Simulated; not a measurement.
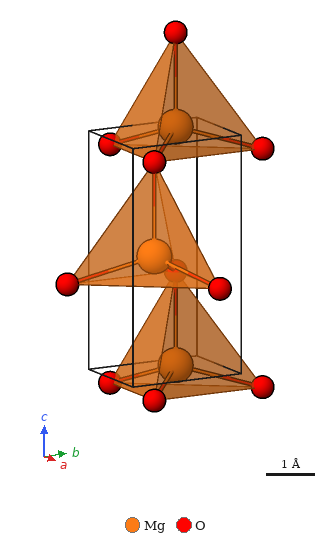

*The structure (polyhedral view of the cell of the calculation, seen slightly off an axis; polyhedra are completed across the faces of the cell).*

**Single-point calculation of MgO**

MgO (P6₃mc, 4 atoms in the cell), computed with DFT, r2SCAN, plane waves, PAW, no spin polarisation.

The structure derives from a Materials Project entry.

## Input
```yaml
crystal:
  lattice:
    - [3.2888220312, 0.0, 0.0]
    - [-1.6444110156, 2.8482034276, 0.0]
    - [0.0, 0.0, 5.0322712613]
  atoms:
    - { symbol: Mg, position: [0.3333333333, 0.6666666667, 0.0048537832] }
    - { symbol: Mg, position: [0.6666666667, 0.3333333333, 0.5048537832] }
    - { symbol: O, position: [0.3333333333, 0.6666666667, 0.3997462168] }
    - { symbol: O, position: [0.6666666667, 0.3333333333, 0.8997462168] }
kpoints:
  mp_grid: { grid: [12, 12, 6] }
hamiltonian:
  xc: r2scan
scf:
  occupations: { method: gaussian, width: 0.02 }
  algorithm: direct_min
output:
  forces: true
  eigenvalues: true
  stress: true
```

Run on 1 thread of Arm Neoverse N1, 24 GiB of memory available, shared host.

Launch command:
```bash
dft run input.yaml --threads 1 --pin off --max-ram 3072MiB --backend cpu --events-out ev --progress --plain --runs-dir out
```

## What the program printed
```
Engine: dft, aarch64-unknown-linux-gnu
Pseudopotentials: kind: paw
Pseudopotential: Mg, paw, valence charge 10, recommended cutoff 500 eV (meta_gga), Mg.paw
Pseudopotential: O, paw, valence charge 6, recommended cutoff 500 eV (meta_gga), O.paw
Functional definition: r2SCAN
  parameter k0 = 0.174
  parameter k1 = 0.065
  parameter a1 = 4.9479
  exchange = r2scan_x(k0 = k0, k1 = k1, a1 = a1)
  correlation = r2scan_c
Crystal: 4 atoms, lattice volume = 47.138 Å³
Basis set: ecut = 500 eV, 1153 PW (Γ), exchange–correlation on 96×96×160 points (64 copies of the dense FFT grid, shifted against one another)
Bands: 20, of which v1, the nominal top of the filled ones, is band 16 counted from 1 (15 counted from 0)
Symmetry: 12 space group operations
Space group: P63mc (ITA 186), of the structure as read, at distance tolerance 3.6e-5 Å
k-points: 76 of 864 (time reversal used)
Non-local potential: Mg, projectors of the file, l = 0: 3, l = 1: 2, l = 2: 1
Non-local potential: O, projectors of the file, l = 0: 2, l = 1: 2, l = 2: 1
PAW form: soft (Blöchl's): semilocal exchange-correlation on the pseudo side does not see the compensation charge
PAW frozen core: Mg, regenerated for the run's functional (the file was generated under x = pbe(κ = 0.804, μ = 0.2195149727645171), c = pbe(β = 0.06672455060314922))
PAW frozen core: O, regenerated for the run's functional (the file was generated under x = pbe(κ = 0.804, μ = 0.2195149727645171), c = pbe(β = 0.06672455060314922))
PAW one-centre angular grid: Mg, 302 points (default); XC on 224 Gauss nodes
PAW one-centre angular grid: O, 302 points (default); XC on 160 Gauss nodes
Initial density: superposition of atomic densities (neutral atoms: chi_scale 0, normalization atom), corrected by the library's trained network
Initial wavefunctions: pseudopotential atomic-orbital guess
Functional: x = r2scan, c = r2scan; τ floored in thin density (d = 2e-4 eV/Å³)
SCF iter   1: F=—  HF=-4996.111668 eV  |F-HF|=—  |Δ(HF+E_count)|=         —  Δρ=8.45e-3  dr2=1.77e-2  dr2_τ=1.34e-1  ethr=1.77e-3  ⟨swp⟩=9.7  Hψ=7437  notcnv=0
preconditioner: auto → Resta (q_TF=auto, 2.558 Å⁻¹)  ε∞=3.0  [insulator: Δε(μ)=4.271 eV  Ē_g=15.388 eV  σ=0.020 eV  W_gap=1.00  n_scr=22 (ndim 8)  ℏωp=21.6 eV  f_vac=0.032  D(μ)=0.00/eV (n_scr^D=0)  ε∞_Penn≈3.0]
SCF iter   2: F=—  HF=-4996.215841 eV  |F-HF|=—  |Δ(HF+E_count)|=   1.04e-1  Δρ=3.63e-3  dr2=2.69e-3  dr2_τ=2.58e-4  ethr=5.52e-5  ⟨swp⟩=4.9  Hψ=4962  notcnv=0  defer=5
iter 3 solved again at ethr=4.72e-7 eV; its pass at ethr=8.41e-6 eV (dr2=1.51e-4 eV) is discarded
SCF iter   3: F=—  HF=-4996.213839 eV  |F-HF|=—  |Δ(HF+E_count)|=   2.00e-3  Δρ=7.50e-4  dr2=1.63e-4  dr2_τ=1.79e-5  ethr=4.72e-7  ⟨swp⟩=2.9  Hψ=6641  notcnv=0
SCF iter   4: F=—  HF=-4996.213796 eV  |F-HF|=—  |Δ(HF+E_count)|=   4.27e-5  Δρ=2.61e-5  dr2=1.10e-7  dr2_τ=1.02e-8  ethr=4.72e-7  ⟨swp⟩=2.0  Hψ=2762  notcnv=0
SCF iter   5: F=-4996.213796 eV  HF=-4996.213796 eV  |F-HF|=1.86e-9  |Δ(HF+E_count)|=   5.43e-8  Δρ=3.73e-6  dr2=1.85e-9  dr2_τ=5.55e-10  ethr=3.44e-10  ⟨swp⟩=4.0  Hψ=4552  notcnv=0
SCF 1 converged in 5 iterations: F = -4996.213796 eV  dr2 = 1.85e-9
  Residual-converged pass: ⟨swp⟩=2.9  Hψ=2973  notcnv=0  max |occ|·‖R‖ = 6.6e-6 eV (tolerance 6.7e-6 eV)  dr2=1.89e-9  dr2_τ=5.57e-10  dr2_onsite=2.38e-9  max |Δocc| = 0.0e0
  greatest PAW one-centre occupation: 1.000 electrons in one spin orbital (limit 2), on the Mg atom at site 1 (counted from 0), in its partial waves of l = 0
```

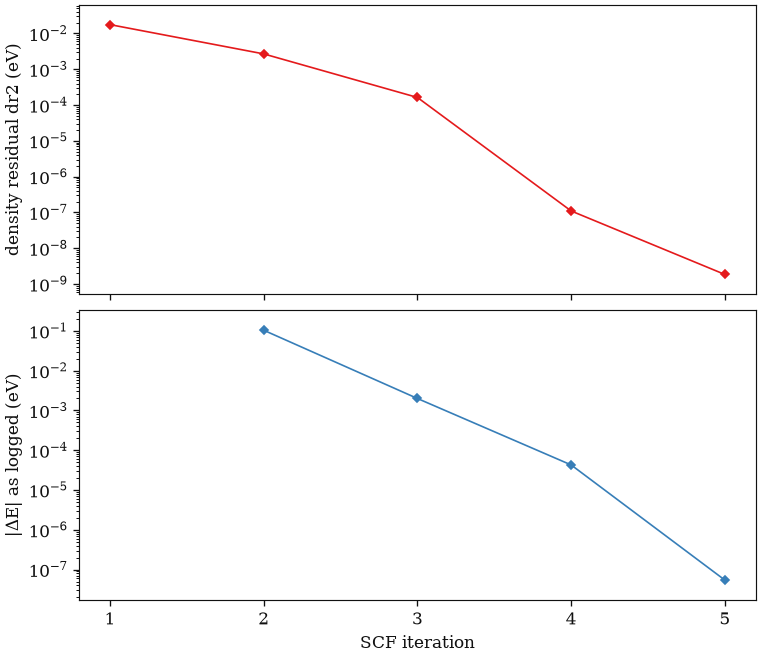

*Convergence of the self-consistent field: density residual dr2 and size of the energy change against the SCF iteration.*

The residual falls at every step.

```
SCF converged after 5 iterations
Stability not checked: this state was not tested for a lower state beside it, because a direct minimisation reached the state, and no test of it is asked (direct_minimisation; see scf.lower_state_search)
Free energy (F): -4996.213796 eV
Harris-Foulkes:  -4996.213796 eV  (|F-HF|=1.86e-9)
Internal energy: -4996.213796 eV  (E = F + TS)
E sigma→0 (E₀):  -4996.213796 eV
Fermi energy:    6.701971 eV
--- Per-component energies (eV) ---
  E_band       = -707.001853
  E_kinetic    = 510.075460
  E_local      = -3735.001450  (includes V_loc(G=0)·N_el)
  E_nonlocal   = 285.543071
  E_hartree    = 1333.431922
  E_xc         = -204.943523
  E_vxc        = -296.318743  (∫ρ·V_xc dr)
  E_paw        = -911.360565  (= ΣΔE_a)
  E_vpaw       = -157.748989  (= ΣTr[D̂ρ^β])
  E_aug_tail   = 0.002052  (compensation charges beyond the density's cutoff)
  E_vtau       = 19.584447  (kinetic-family band-sum trace: ∫τ·v_τ [+ j·A + Jᵃ·Aᵃ] dr)
  E_ewald      = -2273.844464
  E_core_change = -0.116298  (= ΣΔE_core)
  E_smearing   = -0.000000  (= −TS)
  E_closure    = -0.000000  (closes the sum)
  Σ components = -4996.213796   (vs F -4996.213796, Δ=0.00e0)
--- Forces (eV/Å), atoms counted from 1 ---
  atom   1  Mg     0.00000000    -0.00000000    -0.00045688
  atom   2  Mg    -0.00000000     0.00000000    -0.00045688
  atom   3  O      0.00000000    -0.00000000     0.00052089
  atom   4  O      0.00000000     0.00000000     0.00052089
  max |Σ_I F_I| component: 1.28e-4 eV/Å
--- Stress (GPa, compression-positive) ---
        0.007785      -0.000000      -0.000000
       -0.000000       0.007785       0.000000
       -0.000000       0.000000       0.015699
  P = ⅓ Tr σ = 0.0104 GPa (0.104 kbar)
--- Band table (eV; the first three rows and the last of 76) ---
  k-point 0: bands = ["-69.7496", "-69.7455", "-34.9076", "-34.8586", "-34.8502", "-34.8502", "-34.8418", "-34.8418", "-12.5669", "-11.7852", "1.3642", "3.9042", "3.9042", "4.2146", "4.2146", "4.5918", "8.8121", "14.0528", "15.7684", "19.8430"]
  k-point 1: bands = ["-69.7493", "-69.7458", "-34.9043", "-34.8619", "-34.8496", "-34.8496", "-34.8423", "-34.8423", "-12.5174", "-11.8407", "1.5160", "3.9242", "3.9242", "4.1930", "4.1930", "4.2302", "9.2301", "13.4953", "16.3435", "19.8623"]
  k-point 2: bands = ["-69.7485", "-69.7465", "-34.8955", "-34.8710", "-34.8481", "-34.8481", "-34.8439", "-34.8439", "-12.3800", "-11.9897", "1.9550", "3.4511", "3.9794", "3.9794", "4.1345", "4.1345", "10.1858", "12.4646", "17.4602", "19.9986"]
  k-point 75: bands = ["-69.7458", "-69.7458", "-34.8927", "-34.8927", "-34.8618", "-34.8618", "-34.8580", "-34.8580", "-11.7344", "-11.7344", "2.0539", "2.0539", "2.5329", "2.5329", "4.2262", "4.2262", "13.8599", "13.8599", "15.4590", "15.4590"]
```

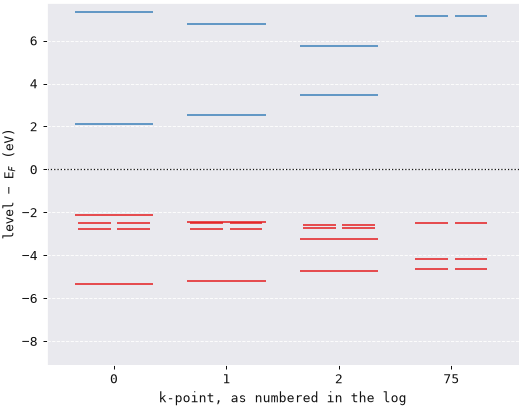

*Kohn–Sham levels near the Fermi level (dotted) at the few k-points that the log prints; levels within 0.02 eV of each other stand side by side.*

Among these points the highest filled and lowest empty levels are 4.22 eV apart, which is the gap on the mesh.

## Results in brief

- outcome: converged
- space group (tolerance 0.01 Å): P6₃mc (186)
- electrons treated: 32
- free energy: −4996.2138 eV
- Fermi energy: 6.702 eV
- gap on the k-point mesh: 4.22 eV
- pressure: 0.01 GPa
- largest force (length of the vector): 0.001 eV/Å
- wall time: 56 s
- peak memory: 0.51 GiB

## Remarks

Settings chosen away from the usual ones: scf.algorithm set to direct_min; basis.ecutwfc removed.
